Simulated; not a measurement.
# How the atoms of graphite vibrate

Graphite (C, space group P6₃/mmc, No. 194), with a = 2.465 Å and c = 6.739 Å. Drawn are three of the zone-centre modes. The arrows give direction and relative size of each atom's displacement. Modes computed with PBE+D3(BJ) by linear response (a plane-wave cutoff of 420 eV and 24 × 24 × 8 k-points), at the computed lattice constants.

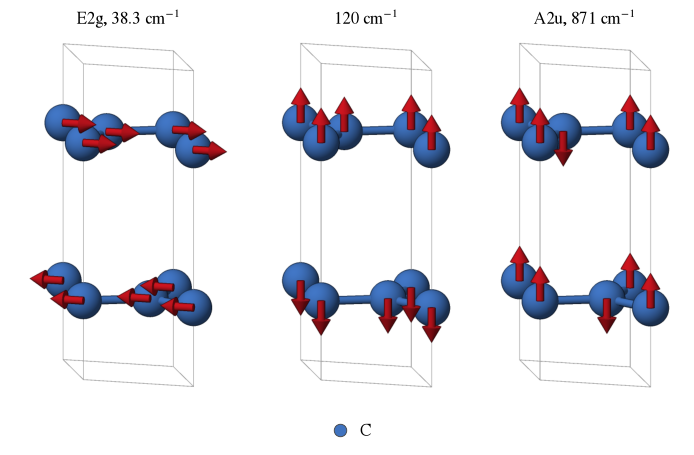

The E2g mode at 38.3 cm⁻¹ is twofold, so the motion can also point elsewhere. The mode at 120 cm⁻¹. The A2u mode at 871 cm⁻¹.

Cost of the run (DFPT phonons, PBE+D3(BJ), C, 4 atoms, k-mesh 24×24×8, cutoff 420 eV): 8.8 s of wall time on 8 threads of AMD EPYC 9R45 (Zen 5), shared host.
